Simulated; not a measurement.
# Lattice vibrations of Au along high-symmetry lines

Gold (Au) in the cubic space group Fm3̄m; a = 4.083 Å. Frequencies computed with PBEsol by density-functional perturbation theory on 4 × 4 × 4 wavevectors (a plane-wave cutoff of 420 eV and 24 × 24 × 24 k-points), at the computed lattice constants.

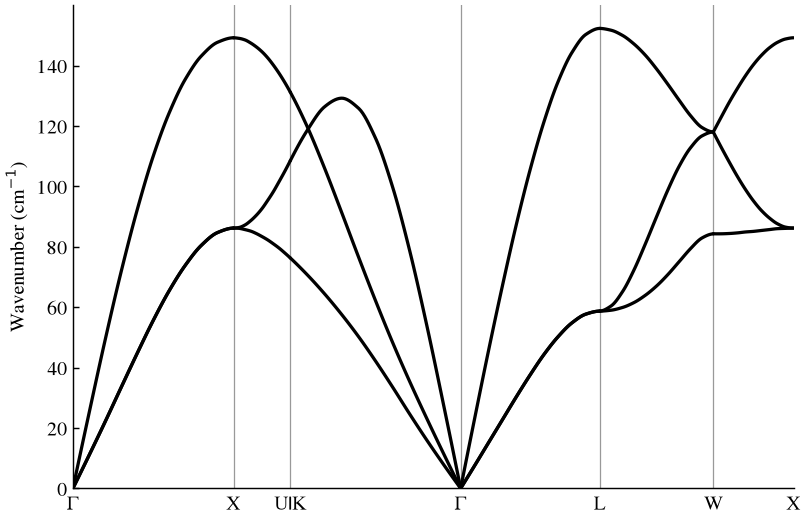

There is one atom in the primitive cell, so all three branches are acoustic. The highest frequency on these lines is 152 cm⁻¹, at L. Along Γ–X, for example, the two lowest branches coincide: they are the transverse acoustic pair, which reaches 86.2 cm⁻¹ at X. The slopes of the acoustic branches next to Γ give speeds of sound towards X of 1.3 km/s for the two transverse waves and 3.0 km/s for the longitudinal one.

```
point  frequencies (cm⁻¹)
    Γ            0.0 (3×)
    X      86.2 (2×), 149
 U, K      76.3, 108, 131
    L      58.7 (2×), 152
    W      84.3, 118 (2×)
```

The run (DFPT phonons, PBEsol, Au, 1 atom, k-mesh 24×24×24, cutoff 420 eV, q-mesh 4×4×4) took 4.8 min on 4 threads of Arm Neoverse V2, shared host.
